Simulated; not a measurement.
# Atoms in PdSe₂O₅

PdSe₂O₅ in the monoclinic space group C2/c, a = 12.205 Å, b = 5.705 Å, c = 7.107 Å and β = 107.2°. The picture shows the structure after relaxing cell and atoms with PBEsol.

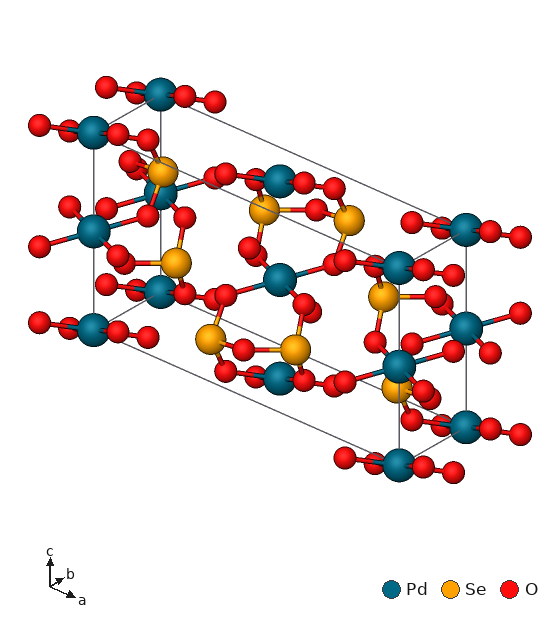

The frame is the conventional cell. Atoms beyond the cell are drawn where they complete the neighbours of those inside.

**By how many O atoms is Pd surrounded, and in which shape?** Four O, in a flat square, 2.01 Å away.

**How many O atoms surround each Se, and how far away?** Three O, 1.69–1.81 Å away.

The run says nothing on whether this crystal structure is the stable one.

Measured cost: 82 s on 4 threads of Arm Neoverse V1, shared host (cell relaxation, PBEsol, PdSe2O5, 16 atoms, k-mesh 5×5×4, cutoff 420 eV).
